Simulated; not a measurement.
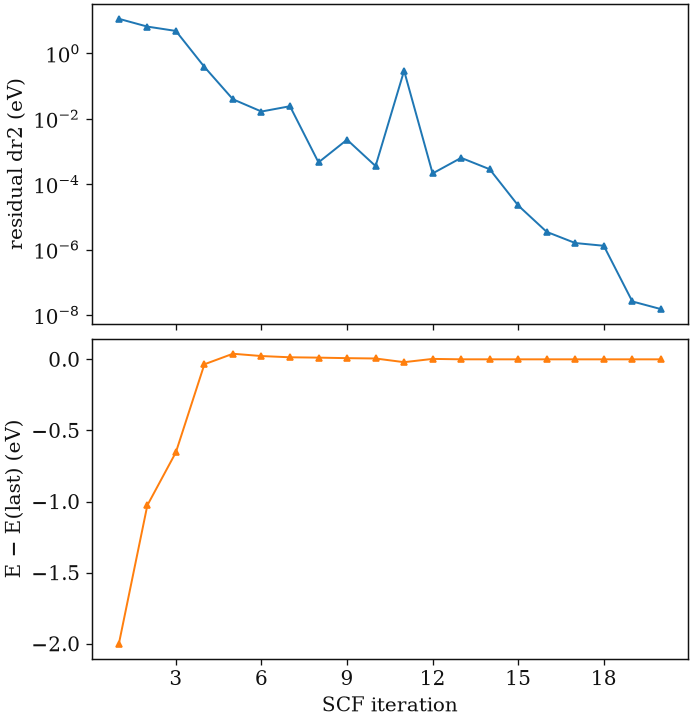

The plot shows the SCF iterations of a calculation: density residual dr2, Harris–Foulkes energy less its last value. dr2 is the charge part; the magnetisation has a residual of its own.

- system: LaGa2Ni (Cmmm, 8 atoms in the cell)
- method: DFT PBEsol, scalar-relativistic, plane waves, PAW; cutoff 420 eV, 4×4×4 k-mesh, Gaussian smearing of 0.1 eV, collinear spins

Was self-consistency reached?

The run converged; it took 20 iterations. The residual falls unevenly and jumps up by a factor of two or more 3 times on the way down, most sharply at step 11 (by about 3 orders of magnitude). The program keeps the magnetisation out of the quasi-Newton mixer until iteration 9 and then restarts the mixer with it. From the first spectrum the program read the system as a metal and chose the Kerker preconditioner. The program put off closing at iteration 19, as the moment had not settled.

The PBEsol single point behind this (8 atoms in its input) took 12 s of wall time on 8 threads of Arm Neoverse V1, with a peak memory of 1 GiB. The host was shared, and the program was a development build.
